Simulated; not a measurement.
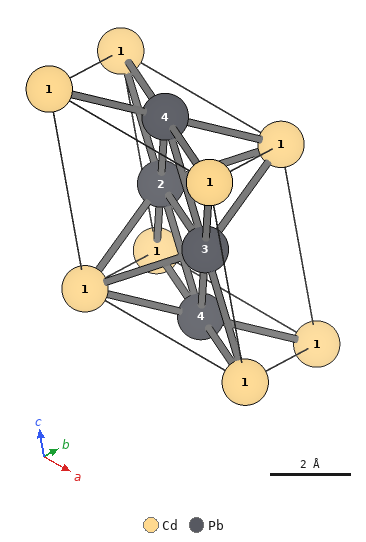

Figure 1. The structure (ball-and-stick view of the cell of the calculation, seen slightly off an axis; atoms are numbered from 1 in the order of the input).

**Run report: CdPb$_{3}$, single-point calculation**

CdPb$_{3}$ (I4/mmm, 4 atoms in the cell), computed with DFT r2SCAN, scalar-relativistic, plane waves, PAW, no spin polarisation.

The structure derives from a Materials Project entry. Figures and captions count atoms from 1; the log counts them from 0 in places.

What the program printed:
```
Engine: dft, aarch64-unknown-linux-gnu
Pseudopotentials: kind: paw
Pseudopotential: Cd, paw, valence charge 20, recommended cutoff 500 eV (meta_gga), Cd.paw
Pseudopotential: Pb, paw, valence charge 14, recommended cutoff 500 eV (meta_gga), Pb.paw
Functional definition: r2SCAN
  parameter k0 = 0.174
  parameter k1 = 0.065
  parameter a1 = 4.9479
  exchange = r2scan_x(k0 = k0, k1 = k1, a1 = a1)
  correlation = r2scan_c
Crystal: 4 atoms, lattice volume = 117.166 Å³
Basis set: ecut = 500 eV, 2995 PW (Γ), exchange–correlation on 144×144×180 points (64 copies of the dense FFT grid, shifted against one another)
Bands: 38, of which v1, the nominal top of the filled ones, is band 31 counted from 1 (30 counted from 0)
Symmetry: 16 space group operations
Space group: I4/mmm (ITA 139), of the structure as read, at distance tolerance 4.9e-5 Å
k-points: 59 of 512
Non-local potential: Cd, projectors of the file, l = 0: 3, l = 1: 2, l = 2: 2, l = 3: 1
Non-local potential: Pb, projectors of the file, l = 0: 2, l = 1: 2, l = 2: 2, l = 3: 2
PAW form: soft (Blöchl's): semilocal exchange-correlation on the pseudo side does not see the compensation charge
PAW frozen core: Cd, regenerated for the run's functional (the file was generated under x = pbe(κ = 0.804, μ = 0.2195149727645171), c = pbe(β = 0.06672455060314922))
PAW frozen core: Pb, regenerated for the run's functional (the file was generated under x = pbe(κ = 0.804, μ = 0.2195149727645171), c = pbe(β = 0.06672455060314922))
PAW one-centre angular grid: Cd, 590 points (default); XC on 160 Gauss nodes
PAW one-centre angular grid: Pb, 590 points (default); XC on 160 Gauss nodes
Initial density: superposition of atomic densities (neutral atoms: chi_scale 0, normalization atom), corrected by the library's trained network
Initial wavefunctions: pseudopotential atomic-orbital guess
Functional: x = r2scan, c = r2scan; τ floored in thin density (d = 2e-4 eV/Å³)
SCF iter   1: F=—  HF=-44030.563347 eV  |F-HF|=—  |Δ(HF+E_count)|=         —  Δρ=6.56e-3  dr2=3.33e-2  dr2_τ=6.52e-3  ethr=1.77e-3  ⟨swp⟩=8.7  Hψ=10229  notcnv=0  defer=16
preconditioner: auto → Kerker (q_TF=auto, 2.454 Å⁻¹)  [metal: Δε(μ)=0.035 eV  Ē_g=16.066 eV  σ=0.050 eV  W_gap=0.35  n_scr=30 (ndim 8)  ℏωp=25.2 eV  f_vac=0.000  D(μ)=1.39/eV (n_scr^D=10)]
SCF iter   2: F=—  HF=-44030.567560 eV  |F-HF|=—  |Δ(HF+E_count)|=   4.21e-3  Δρ=3.19e-3  dr2=8.44e-3  dr2_τ=3.85e-4  ethr=5.36e-5  ⟨swp⟩=2.9  Hψ=4606  notcnv=0  defer=101
SCF iter   3: F=—  HF=-44030.566054 eV  |F-HF|=—  |Δ(HF+E_count)|=   1.51e-3  Δρ=5.54e-4  dr2=5.60e-4  dr2_τ=7.76e-6  ethr=1.36e-5  ⟨swp⟩=2.0  Hψ=4028  notcnv=0  defer=101
SCF iter   4: F=—  HF=-44030.566375 eV  |F-HF|=—  |Δ(HF+E_count)|=   3.21e-4  Δρ=2.44e-4  dr2=9.80e-5  dr2_τ=1.21e-6  ethr=9.03e-7  ⟨swp⟩=2.0  Hψ=3688  notcnv=0  defer=42
automatic band count: iteration 4 solves 37 bands in place of 38: the levels show a gap, and the empty bands left out lie too high to hold charge; the band table lists the bands solved (type scf.n_extra_bands for more)
SCF iter   5: F=—  HF=-44030.566423 eV  |F-HF|=—  |Δ(HF+E_count)|=   4.84e-5  Δρ=8.13e-5  dr2=8.58e-6  dr2_τ=3.42e-7  ethr=1.58e-7  ⟨swp⟩=7.5  Hψ=6453  notcnv=0  defer=101
automatic band count: iteration 5 solves 38 bands in place of 37: the levels no longer show a gap clear of their residuals, so the SCF keeps every band
SCF iter   6: F=—  HF=-44030.566432 eV  |F-HF|=—  |Δ(HF+E_count)|=   9.36e-6  Δρ=3.57e-5  dr2=1.39e-6  dr2_τ=4.24e-8  ethr=1.38e-8  ⟨swp⟩=2.0  Hψ=4488  notcnv=0  defer=101
SCF iter   7: F=—  HF=-44030.566433 eV  |F-HF|=—  |Δ(HF+E_count)|=   3.84e-7  Δρ=1.06e-5  dr2=2.32e-7  dr2_τ=3.11e-9  ethr=2.25e-9  ⟨swp⟩=2.0  Hψ=3913  notcnv=0  defer=101
SCF iter   8: F=-44030.566433 eV  HF=-44030.566433 eV  |F-HF|=9.82e-10  |Δ(HF+E_count)|=   1.89e-7  Δρ=4.82e-6  dr2=4.61e-8  dr2_τ=6.26e-10  ethr=1.61e-10  ⟨swp⟩=10.7  Hψ=10152  notcnv=0
SCF 1 converged in 8 iterations: F = -44030.566433 eV  dr2 = 4.61e-8
  greatest PAW one-centre occupation: 1.001 electrons in one spin orbital (limit 2), on the Cd atom at site 0 (counted from 0), in its partial waves of l = 1
SCF converged after 8 iterations
Free energy (F): -44030.566433 eV
Harris-Foulkes:  -44030.566433 eV  (|F-HF|=9.82e-10)
Internal energy: -44030.564631 eV  (E = F + TS)
E sigma→0 (E₀):  -44030.565532 eV
Entropy (-TS):   -0.001802 eV (-0.450 meV/atom)
Fermi energy:    11.062962 eV
--- Per-component energies (eV) ---
  E_band       = -616.148322
  E_kinetic    = 1370.654796
  E_local      = -6583.014951  (includes V_loc(G=0)·N_el)
  E_nonlocal   = 1084.105921
  E_hartree    = 2867.300646
  E_xc         = -792.012635
  E_vxc        = -680.904784  (∫ρ·V_xc dr)
  E_paw        = -35406.985407  (= ΣΔE_a)
  E_vpaw       = -1591.472106  (= ΣTr[D̂ρ^β])
  E_aug_tail   = 0.000063  (compensation charges beyond the density's cutoff)
  E_vtau       = 49.876592  (kinetic-family band-sum trace: ∫τ·v_τ [+ j·A + Jᵃ·Aᵃ] dr)
  E_ewald      = -6572.944800
  E_core_change = 2.331737  (= ΣΔE_core)
  E_smearing   = -0.001802  (= −TS)
  E_closure    = 0.000000  (closes the sum)
  Σ components = -44030.566433   (vs F -44030.566433, Δ=0.00e0)
--- Forces (eV/Å), atoms counted from 1 ---
  atom   1  Cd    -0.00000000    -0.00000000     0.00000000
  atom   2  Pb    -0.00000000     0.00000000     0.00000000
  atom   3  Pb     0.00000000     0.00000000     0.00000000
  atom   4  Pb     0.00000000    -0.00000000     0.00000000
  max |Σ_I F_I| component: 2.88e-29 eV/Å
--- Stress (GPa, compression-positive) ---
       -0.235684       0.000000       0.000000
        0.000000      -0.235684       0.000000
        0.000000       0.000000      -0.141280
  P = ⅓ Tr σ = -0.2042 GPa (-2.042 kbar)
--- Band table (eV; the first three rows and the last of 59) ---
  k-point 0: bands = ["-94.7252", "-54.8660", "-54.8625", "-54.8625", "-6.9614", "-6.8269", "-6.8117", "-6.7451", "-6.7451", "-6.7430", "-6.7430", "-6.6442", "-6.6143", "-6.6116", "-6.5889", "-6.5364", "-6.5168", "-6.5168", "-6.4084", "-0.8086", "1.7842", "1.8856", "1.8977", "1.8977", "1.9385", "4.1078", "4.5112", "7.7060", "9.6516", "9.6516", "9.9012", "10.6312", "10.6312", "12.0666", "12.6539", "14.6403", "14.6404", "18.3371"]
  k-point 1: bands = ["-94.7252", "-54.8660", "-54.8625", "-54.8625", "-6.9599", "-6.8346", "-6.8075", "-6.7944", "-6.7944", "-6.6948", "-6.6948", "-6.6652", "-6.6132", "-6.6093", "-6.5733", "-6.5321", "-6.5146", "-6.5146", "-6.4084", "-0.7182", "1.7707", "1.8784", "1.9017", "1.9017", "1.9383", "3.6935", "4.5153", "8.0254", "9.2209", "9.2209", "10.0885", "11.2006", "11.2006", "12.2103", "12.9263", "14.7613", "14.7613", "18.3850"]
  k-point 2: bands = ["-94.7252", "-54.8660", "-54.8625", "-54.8625", "-6.9562", "-6.8498", "-6.8371", "-6.8371", "-6.7999", "-6.6971", "-6.6553", "-6.6553", "-6.6169", "-6.5986", "-6.5586", "-6.5177", "-6.5085", "-6.5085", "-6.4084", "-0.4539", "1.7092", "1.8611", "1.9116", "1.9116", "1.9379", "2.8887", "4.5250", "8.3765", "8.6762", "8.6762", "10.8951", "12.1329", "12.1329", "12.6083", "13.6565", "15.1017", "15.1017", "17.8467"]
  k-point 58: bands = ["-94.7251", "-54.8660", "-54.8625", "-54.8625", "-6.8404", "-6.8404", "-6.8022", "-6.7886", "-6.7310", "-6.7310", "-6.6959", "-6.6214", "-6.6214", "-6.6107", "-6.6079", "-6.6021", "-6.5174", "-6.5027", "-6.5027", "1.3373", "1.6491", "1.6491", "1.9241", "1.9631", "2.5886", "2.5886", "2.9138", "6.2592", "8.1939", "8.4390", "8.4390", "9.4530", "14.4867", "14.4867", "14.6728", "15.8796", "17.6448", "17.6688"]
--- Bader charges: 4 sites ---
  site symbol  charge [e]  shift [e]
     0     Cd     -0.0040     0.0000
     1     Pb      0.0145     0.0000
     2     Pb      0.0145     0.0000
     3     Pb     -0.0250     0.0000
  estimated error of the sums over rays = 2.5e-4 e
```

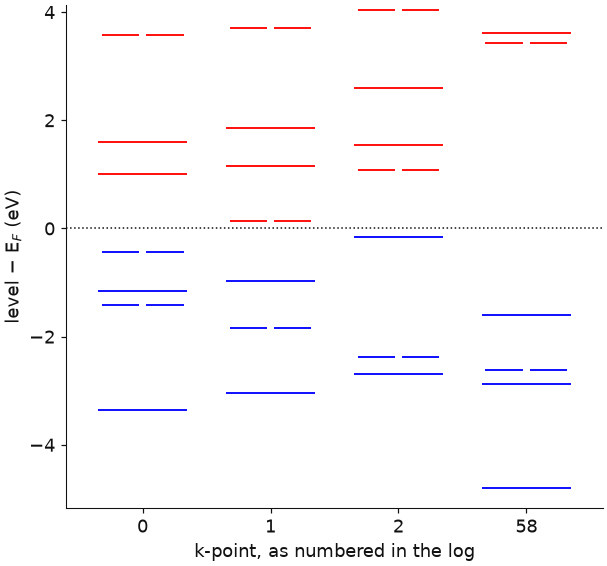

Figure 2. Kohn–Sham levels near the Fermi level (dotted) at the few k-points that the log prints; levels within 0.02 eV of each other stand side by side. The system is metallic on the full mesh.

This output came from the following input.

Input file:
```yaml
crystal:
  lattice:
    - [4.79777366, 0.0, 0.0]
    - [0.0, 4.79777366, 0.0]
    - [-2.39888683, -2.39888683, 5.09004512]
  atoms:
    - { symbol: Cd, position: [0.0, 0.0, 0.0] }
    - { symbol: Pb, position: [0.25, 0.75, 0.5] }
    - { symbol: Pb, position: [0.75, 0.25, 0.5] }
    - { symbol: Pb, position: [0.5, 0.5, 0.0] }
basis:
  ecutwfc: 500
  fft_grid_basis: typed
kpoints:
  mp_grid: { grid: [8, 8, 8] }
hamiltonian:
  xc: r2scan
  pseudopotentials: { kind: paw }
scf:
  occupations: { method: gaussian, width: 0.05 }
output:
  forces: true
  stress: true
  eigenvalues: true
  bader: true
  write_density: true
  volumetric_format: npy
```

Launched with:
```bash
dft run input.yaml --threads 1 --pin off --max-ram 2560MiB --backend cpu --events-out ev --progress --plain --runs-dir out
```

Key numbers:

| quantity | value |
| --- | --- |
| outcome | converged |
| space group (tolerance 0.01 Å) | I4/mmm (139) |
| electrons treated | 62 |
| free energy | −44030.5664 eV |
| Fermi energy | 11.063 eV |
| gap on the k-point mesh | none (metallic) |
| pressure | −0.20 GPa |
| largest force (length of the vector) | under 0.001 eV/Å |
| hardware | 1 thread of Arm Neoverse N1, 98 GiB of memory available, shared host |
| wall time | 99 s |
| peak memory | 0.74 GiB |

Notes:

Spin–orbit coupling is left out, which matters for Pb.
